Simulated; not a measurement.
# VCl3: single-point calculation

System: VCl3.
Method: UKS PBE-D4/def2-TZVP.

The geometry comes from this level: r2SCAN-D4/def2-SVP.

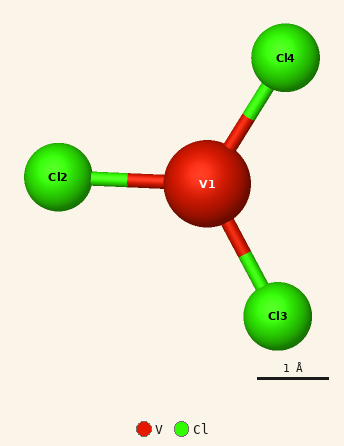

The structure as given in the input (ball-and-stick view, seen on its broad side; atoms are numbered from 1 in the order of the input). Sticks mark near contacts. Bond lengths as drawn: Cl–V 2.12 Å.

## Input
```yaml
crystal:
  periodic: [false, false, false]
  atoms:
    - {symbol: V, position_ang: [0.000086, -0.000152, 0.000026]}
    - {symbol: Cl, position_ang: [0.942930, -1.889548, -0.219403]}
    - {symbol: Cl, position_ang: [-2.113199, 0.119421, 0.162681]}
    - {symbol: Cl, position_ang: [1.170194, 1.770278, 0.056697]}
basis:
  gaussian: {orbitals: def2-TZVP, initial_orbitals: start.molden}
magnetization: {spin_polarized: true, initial_magnetization: 0}
hamiltonian: {xc: pbe, dispersion: d4}
scf: {omitted_lower_state_checks: [starts]}
output: {orbitals: {seedname: orbitals}}
```

Hardware: 4 threads of Arm Neoverse V1, 23 GiB of memory available, shared host.

Launched with:
```bash
dft run in.yaml --threads 4 --pin off --events-out ev --progress --plain --max-ram 3916MiB
```

## The program's output
```
Functional definition: PBE
  name "PBE"
  cite "Perdew, Burke & Ernzerhof, Phys. Rev. Lett. 77, 3865 (1996) doi:10.1103/PhysRevLett.77.3865"
  parent pbe
  parameter kappa = 0.804
  parameter beta = 0.06672455060314922
  exchange = pbe_x(kappa = kappa, mu = beta*pi^2/3)
  correlation = pbe_c(beta = beta)
these checks for a lower state are left out or cut short: starts
1202 factors; their error is unknown
mean field evaluation 1: about -63239.5899 eV, gradient 1.1e1 eV
mean field evaluation 2: about -63239.8306 eV, gradient 4.6e-1 eV
mean field evaluation 4: about -63239.8283 eV, gradient 4.0e-2 eV
mean field evaluation 8: about -63239.8284 eV, gradient 3.9e-3 eV
mean field evaluation 16: about -63239.8284 eV, gradient 2.0e-4 eV
mean field -63239.82844261 eV, -2324.0208297707 hartree, gradient 9.4e-6 eV, S^2 0.919730; 0 other end points of the search recorded, 0 dependent functions left out
reference -63239.82848803 eV, -2324.0208314396 hartree; 37, 37 occupied and 119, 119 virtual orbitals, 1202 factors
Total energy: -63239.97141329 eV, -2324.0260838462 hartree
Checks for a lower state left out: starts
```

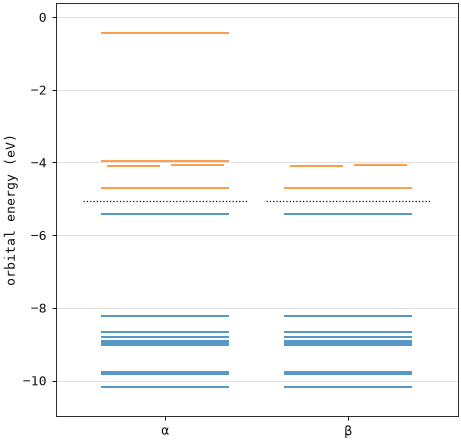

Orbital energies near the frontier for α and β spins; the dotted line parts filled from empty levels, and levels within 0.02 eV of each other stand side by side. α: highest filled −5.41 eV, lowest empty −4.71 eV, 0.70 eV apart; β: highest filled −5.41 eV, lowest empty −4.71 eV, 0.70 eV apart.

## Summary

```csv
quantity,value
outcome,converged
total energy,−63239.9714 eV
mean-field energy,−63239.8285 eV
dispersion energy,−0.1429 eV
⟨S²⟩,0.920
SCF solution under orbital rotations,stable
HOMO,−5.41 eV
LUMO,−4.71 eV
wall time,8 s (CPU time 29 s)
peak memory,0.39 GiB
```

⟨S²⟩ is 0.92 against 0.00 for a pure state: the solution is spin-contaminated.
